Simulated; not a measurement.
# Phonon dispersion of MgS by PBEsol and PBE

Niningerite (MgS, space group Fm3̄m, No. 225). Each set was computed at the lattice constants that its functional gives at zero pressure. Both runs share their settings: phonons by linear response on a 4 × 4 × 4 mesh of wavevectors (a plane-wave cutoff of 420 eV and 8 × 8 × 8 k-points).

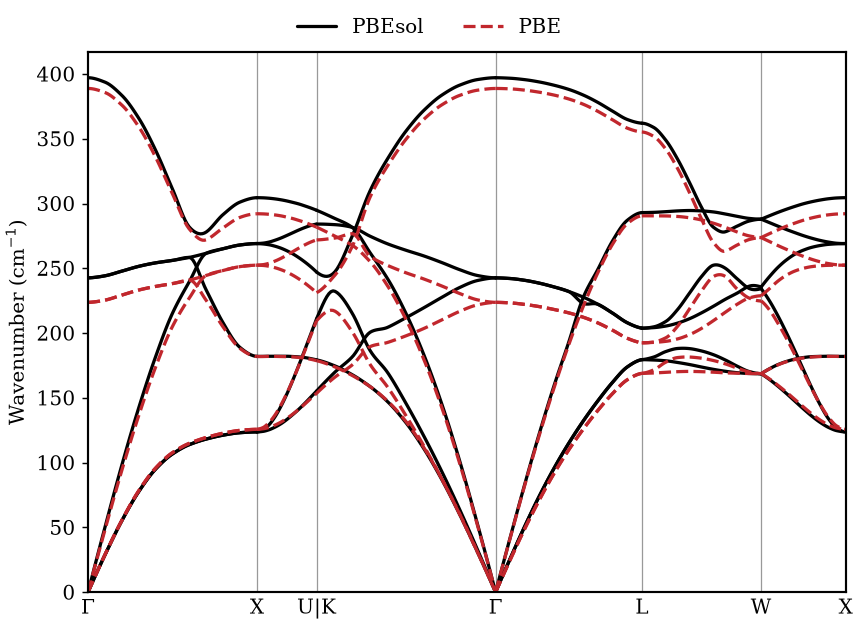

```
functional  lattice constants  highest frequency on the path
    PBEsol        a = 5.182 Å                       397 cm⁻¹
       PBE        a = 5.230 Å                       389 cm⁻¹
```

PBEsol has the smaller cell and the higher top frequency, PBE the larger cell and the lower: 2.8 % more volume goes with a top frequency 2.1 % lower. At X the lowest branch lies at 124 cm⁻¹ (PBEsol) and 126 cm⁻¹ (PBE).

Run times and hardware (DFPT phonons, MgS, 2 atoms, k-mesh 8×8×8, cutoff 420 eV, q-mesh 4×4×4), all on 4 threads of Arm Neoverse V1, shared host:

| level | wall time |
| --- | --- |
| PBEsol | 55 s |
| PBE | 50 s |
